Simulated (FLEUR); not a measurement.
## TiPd: 5 runs along one coordinate

System: TiPd (2 atoms in the cell).
Method: Kohn-Sham DFT of a periodic cell, AM05, all-electron, no spin polarisation (FLEUR MaX-R8.1 (later development tree)).

The 5 runs differ only in the geometry, by an even scaling of the cell at fixed fractional positions. The structure derives from an entry of the Crystallography Open Database.

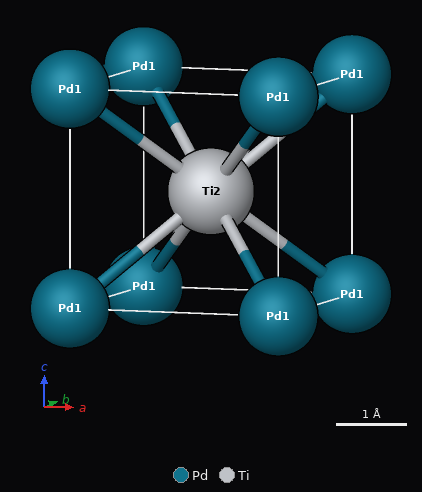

Figure 1. The structure of run 3 (ball-and-stick view of the cell of the calculation, seen slightly off an axis; atoms are numbered from 1 in the order of the input). An atom can appear more than once, as a periodic image.

### Input of run 3
```
<?xml version="1.0" encoding="UTF-8" standalone="no"?>
<fleurInput fleurInputVersion="0.39">
   <comment>
      TiPd                                                                                                
   </comment>
   <calculationSetup>
      <cutoffs Kmax="4.56" Gmax="14.1" GmaxXC="14.1" numbands="0"/>
      <scfLoop itmax="60" minDistance="0.00001" maxIterBroyd="15" imix="Anderson" alpha="0.05" precondParam="0.0" spinf="2.0" sdNocoIR="T"/>
      <coreElectrons ctail="T" frcor="F" kcrel="0" coretail_lmax="0"/>
      <xcFunctional name="LibXC" relativisticCorrections="F">
         <LibXCName exchange="gga_x_am05" correlation="gga_c_am05"/>
      </xcFunctional>
      <magnetism jspins="1"/>
      <soc l_soc="F" theta="0.0" phi="0.0" spav="F"/>
      <expertModes spex="0" secvar="F"/>
      <geometryOptimization l_f="F" forcealpha="1.0" forcemix="BFGS" epsdisp="0.00001" epsforce="0.00001"/>
      <ldaU l_linMix="F" mixParam="0.05" spinf="1.0"/>
   </calculationSetup>
   <cell>
      <bzIntegration valenceElectrons="30.0" mode="hist" fermiSmearingEnergy="0.00183747">
         <kPointListSelection listName="default-1"/>
         <!-- k-points included here -->
         <xi:include xmlns:xi="http://www.w3.org/2001/XInclude" href="kpts.xml"> </xi:include>
      </bzIntegration>
      <!-- symmetry operations included here -->
      <xi:include xmlns:xi="http://www.w3.org/2001/XInclude" href="sym.xml"> </xi:include>
      <bulkLattice scale="1.0000000000">
         <bravaisMatrix>
            <row-1>    6.0093290762280001     0.0000000000000000     0.0000000000000000</row-1>
            <row-2>    0.0000000000000000     6.0093290762280001     0.0000000000000000</row-2>
            <row-3>    0.0000000000000000     0.0000000000000000     6.0093290762280001</row-3>
         </bravaisMatrix>
      </bulkLattice>
   </cell>
   <atomSpecies>
      <species name="Palladium (Pd)" element="Pd" atomicNumber="46">
         <mtSphere radius="2.53" gridPoints="863" logIncrement="0.015"/>
         <atomicCutoffs lmax="10" lnonsphr="10"/>
         <electronConfig flipSpins="F">
            <coreConfig>(1s1/2) (2s1/2) (2p1/2) (2p3/2) (3s1/2) (3p1/2) (3p3/2) (3d3/2) (3d5/2)</coreConfig>
            <valenceConfig>(4s1/2) (4p1/2) (4p3/2) (5s1/2) (4d3/2) (4d5/2)</valenceConfig>
            <stateOccupation state="(5s1/2)" spinUp="0.500000" spinDown="0.500000"/>
            <stateOccupation state="(4d3/2)" spinUp="1.800000" spinDown="1.800000"/>
            <stateOccupation state="(4d5/2)" spinUp="2.700000" spinDown="2.700000"/>
         </electronConfig>
         <energyParameters s="5" p="5" d="4" f="4"/>
         <lo type="SCLO" l="0" n="4" eDeriv="0"/>
         <lo type="SCLO" l="1" n="4" eDeriv="0"/>
         <lo type="SCLO" l="1" n="4" eDeriv="1"/>
         <lo type="SCLO" l="2" n="4" eDeriv="2"/>
         <lo type="SCLO" l="3" n="4" eDeriv="2"/>
      </species>
      <species name="Titanium (Ti)" element="Ti" atomicNumber="22">
         <mtSphere radius="2.15" gridPoints="731" logIncrement="0.016"/>
         <atomicCutoffs lmax="9" lnonsphr="9"/>
         <electronConfig flipSpins="F">
            <coreConfig>(1s1/2) (2s1/2) (2p1/2) (2p3/2)</coreConfig>
            <valenceConfig>(3s1/2) (3p1/2) (3p3/2) (4s1/2) (3d3/2) (3d5/2)</valenceConfig>
            <stateOccupation state="(3d3/2)" spinUp="0.400000" spinDown="0.400000"/>
            <stateOccupation state="(3d5/2)" spinUp="0.600000" spinDown="0.600000"/>
         </electronConfig>
         <energyParameters s="4" p="4" d="3" f="4"/>
         <lo type="SCLO" l="0" n="3" eDeriv="0"/>
         <lo type="SCLO" l="1" n="3" eDeriv="0"/>
         <lo type="SCLO" l="1" n="3" eDeriv="1"/>
         <lo type="SCLO" l="2" n="3" eDeriv="2"/>
         <lo type="SCLO" l="3" n="4" eDeriv="2"/>
      </species>
   </atomSpecies>
   <atomGroups>
      <atomGroup species="Palladium (Pd)">
         <relPos label="                   1">.0000000000 .0000000000 .0000000000</relPos>
         <force calculate="T" relaxXYZ="TTT"/>
      </atomGroup>
      <atomGroup species="Titanium (Ti)">
         <relPos label="                   2">1.000/2.000 1.000/2.000 1.000/2.000</relPos>
         <force calculate="T" relaxXYZ="TTT"/>
      </atomGroup>
   </atomGroups>
   <output dos="F" band="F" slice="F">
      <checks vchk="F" cdinf="F"/>
      <bandDOS minEnergy="-.5*Htr" maxEnergy="0.5*Htr" sigma="0.015" storeEVData="T"/>
      <vacuumDOS vacdos="F" integ="F" star="F" nstars="0" locx1="0.0" locy1="0.0" locx2="0.0" locy2="0.0" nstm="0" tworkf="0.0"/>
      <unfoldingBand unfoldBand="F" supercellX="1" supercellY="1" supercellZ="1"/>
      <plotting iplot="0" polar="F">
         <plot TwoD="T" vec1="  1.0  0.0  0.0" vec2="  0.0  1.0  0.0" vec3="  0.0  0.0  1.0" zero="  0.0  0.0  0.0" file="plot"/>
      </plotting>
      <chargeDensitySlicing numkpt="0" minEigenval="0.0" maxEigenval="0.0" nnne="0" pallst="F"/>
      <specialOutput eonly="F"/>
      <moessbauerParams electricFieldGradient="T" isomerShift="T" coreHyperfine="T" valenceHyperfine="T"/>
      <magneticCircularDichroism mcd="F" energyLo="-10.0" energyUp="0.0"/>
   </output>
  <!-- We include the file relax.xml here to enable relaxations (see documentation) -->
  <xi:include xmlns:xi="http://www.w3.org/2001/XInclude" href="relax.xml"> <xi:fallback/> </xi:include>
</fleurInput>
```

Command:
```bash
inpgen -f crystal.txt -profile fastHighL; fleur_MPI
```

Run 2 has the same physical settings and fractional positions; its lattice vectors (Å) are:
```
   3.137022    0.000000    0.000000
   0.000000    3.137022    0.000000
   0.000000    0.000000    3.137022
```

### Results, with one run withheld

| run | volume per atom (Å³) | free energy per atom, from the lowest run given (meV) |
| --- | --- | --- |
| 1 | 15.114 | 0.00 |
| 2 | 15.436 | ? |
| 3 | 16.079 | 14.53 |
| 4 | 16.722 | 52.75 |
| 5 | 17.043 | 78.55 |

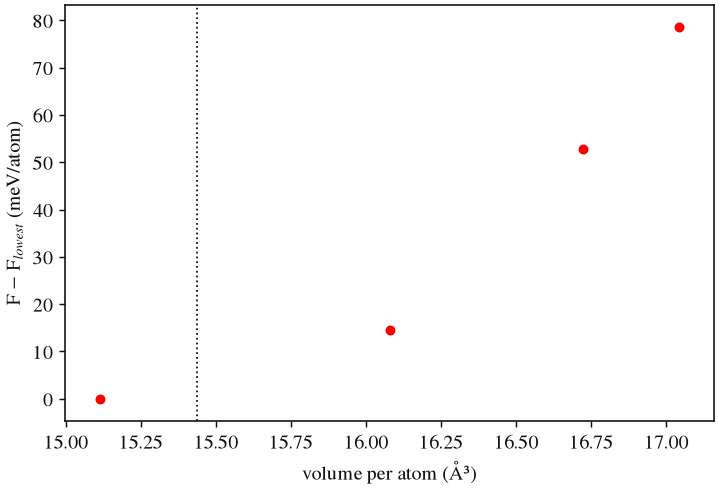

Figure 2. Free energy per atom of the runs given; the dotted line marks run 2.

What should run 2 give?

A quadratic polynomial in V^(−2/3) (the Birch–Murnaghan form), fitted to the 4 runs given, misses them by at most 0.07 meV per atom. With x = V^(−2/3) − 0.15612 Å⁻², it reads F = 20.756 − 7827.3 x + 6.7589e+05 x² (meV per atom). At run 2 it gives −1.66 meV per atom, and the run itself gives −1.78. The fit has its minimum at 15.349 Å³ per atom, where V d²F/dV² gives 164 GPa: the bulk modulus at this level, since symmetry fixes the shape and the positions.

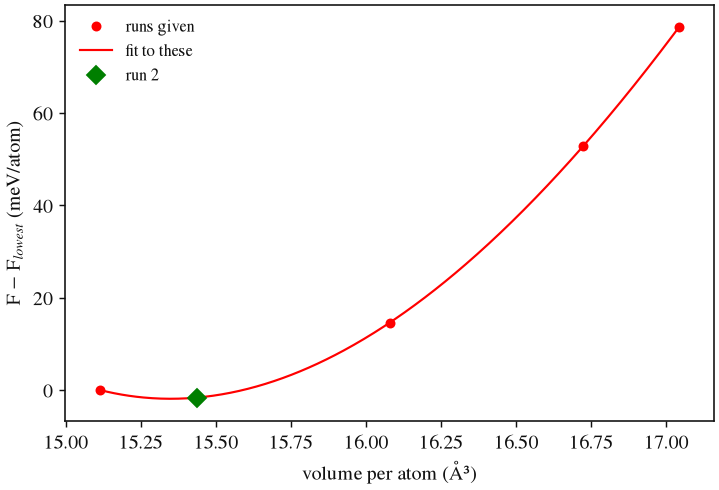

Figure 3. The fit and the withheld run.

### Output (run 2)
```
Welcome to FLEUR        (www.flapw.de)
      MaX-Release 8.1          (www.max-centre.eu)
 func_ids         135         120         135         120
The functional 'Armiento & Mattsson 05' is an exchange functional, it belongs to the 'GGA' family and is defined in the reference(s):
[1] R. Armiento and A. E. Mattsson.,  Phys. Rev. B 72, 085108 (2005)
[2] A. E. Mattsson, R. Armiento, J. Paier, G. Kresse, J. M. Wills, and T. R. Mattsson.,  J. Chem. Phys. 128, 084714 (2008)
The functional 'Armiento & Mattsson 05' is a correlation functional, it belongs to the 'GGA' family and is defined in the reference(s):
[1] R. Armiento and A. E. Mattsson.,  Phys. Rev. B 72, 085108 (2005)
[2] A. E. Mattsson, R. Armiento, J. Paier, G. Kresse, J. M. Wills, and T. R. Mattsson.,  J. Chem. Phys. 128, 084714 (2008)
 Using same functional for VXC and EXC

 ========== k-point set info ==========
 Selected k-point list: default-1
 k-point list type: mesh
 8 x 8 x 8
 Number of k points: 35

 ------------Calculation Setup---------------------------
 Number of MPI-tasks      :            1
 Number of PE/node        :            1
 Number of OMP-threads    :            1
 Most efficient MPI parallelization for:
           1           5           7          35
 Additional eigenvalue parallelization possible
 Number of basis functions:          426
 Approximate size of matrices (H+S) per k-point:         0.003 GB
 --------------------------------------------------------

 Iteration:     1   Distance:      17.42741540 me/bohr^3

 Iteration:     2   Distance:      13.17030202 me/bohr^3

 Iteration:     3   Distance:       7.09147213 me/bohr^3

 Iteration:     4   Distance:       4.26839246 me/bohr^3

 Iteration:     5   Distance:       6.07517044 me/bohr^3

 Iteration:     6   Distance:       2.04889262 me/bohr^3

 Iteration:     7   Distance:       0.62295503 me/bohr^3

 Iteration:     8   Distance:       0.48056963 me/bohr^3

 Iteration:     9   Distance:       0.10327001 me/bohr^3

 Iteration:    10   Distance:       0.04212101 me/bohr^3

 Iteration:    11   Distance:       0.01905754 me/bohr^3

 Iteration:    12   Distance:       0.00144568 me/bohr^3

 Iteration:    13   Distance:       0.00053282 me/bohr^3

 Iteration:    14   Distance:       0.00010847 me/bohr^3

 Iteration:    15   Distance:       0.00011365 me/bohr^3

 Iteration:    16   Distance:       0.00008209 me/bohr^3

 Iteration:    17   Distance:       0.00004920 me/bohr^3

 Iteration:    18   Distance:       0.00001546 me/bohr^3

 Iteration:    19   Distance:       0.00000189 me/bohr^3

 ********************************************************************
 Run finished successfully
 Stop message:
   all done
 ********************************************************************
```

Time and hardware: 5 timed runs behind this (AM05 equation of state; inputs of 2 atoms) needed 42 to 55 s of wall time each (median 50 s), on one thread of Arm Neoverse V1. The hosts were shared with other jobs, which can slow a run.
